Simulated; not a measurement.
# Rb₂WO₄: crystal structure

Rb₂WO₄ in the monoclinic space group C2/m, with a = 13.039 Å, b = 6.438 Å, c = 8.019 Å and β = 116.1°. The picture shows the structure after relaxing cell and atoms with PBE.

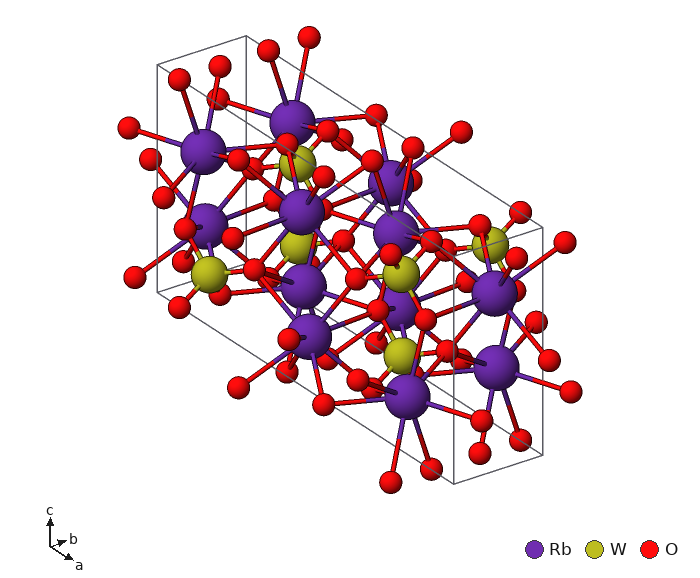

Thin lines mark the conventional cell. Atoms beyond the cell are drawn where they complete the neighbours of those inside.

Each Rb has eight O neighbours, 2.87–3.40 Å away. Around each W lie four O, at the corners of a tetrahedron, 1.80 Å away. No two WO₄ tetrahedra have an atom in common. Each O is bound to four Rb and one W. The bonds link all atoms into one three-dimensional net.

With 4 formula units in a cell of 604.5 Å³ the density is 4.60 g/cm³. The run says nothing on whether this crystal structure is the stable one.

Measured cost: 1.9 min on 1 thread of AMD EPYC 9R45 (Zen 5), shared host (cell relaxation, PBE, Rb2WO4, 14 atoms, k-mesh 5×5×4, cutoff 420 eV).
